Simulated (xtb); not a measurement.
System: FeSb₂, space group Pnnm (No. 58).

Structure:
```xyz
6
Lattice="5.8230 0.0000 0.0000 0.0000 6.5230 0.0000 0.0000 0.0000 3.1940" Properties=species:S:1:pos:R:3 pbc="T T T"
Sb    1.8156    0.9374    1.5970
Sb    4.0074    5.5856    1.5970
Sb    4.7271    2.3241    0.0000
Sb    1.0959    4.1989    0.0000
Fe    2.9115    3.2615    1.5970
Fe    0.0000    0.0000    0.0000
```

Computed with xtb 6.7.1: interatomic potential or force field; energies at scaled volumes of the given cell, shape and fractions fixed, counted from the fit's minimum, third-order Birch-Murnaghan fit.

method GFN-FF; potentials GFN FF.

What does the calculation give for the energy against volume? The volume takes the values 19.01, 19.41, 19.82, 20.22, 20.62, 21.03, 21.43 Å³/atom.

A third-order Birch–Murnaghan fit gives V0 = 20.78 Å³/atom, B0 = 66 GPa and B′ = 3.6. The energy is 35.79 meV/atom at volume 19.01 Å³/atom and 4.07 meV/atom at 21.43 Å³/atom; the lowest computed point is at volume 20.62 Å³/atom (0.30 meV/atom), and no other minimum shows.

```
volume (Å³/atom)  energy (meV/atom)
           19.01              35.79
           19.41              20.60
           19.82               9.91
           20.22               3.37
           20.62               0.30
           21.03               0.45
           21.43               4.07
```

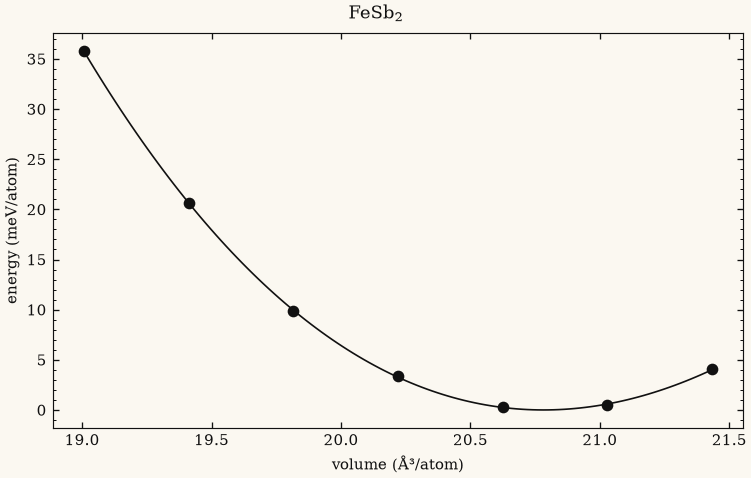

Caveats: periodic GFN-FF energy per atom depends on the supercell; shape and atomic fractions are frozen while scaling, which makes layered, chain and framework solids too stiff.

Time and hardware: the xtb run behind this needed 0.72 s of wall time on one thread of Intel Xeon at 2.5 GHz (Skylake/Cascade Lake). Command: `xtb POSCAR --gfnff --grad`. The host was shared with other jobs, which can slow a run.
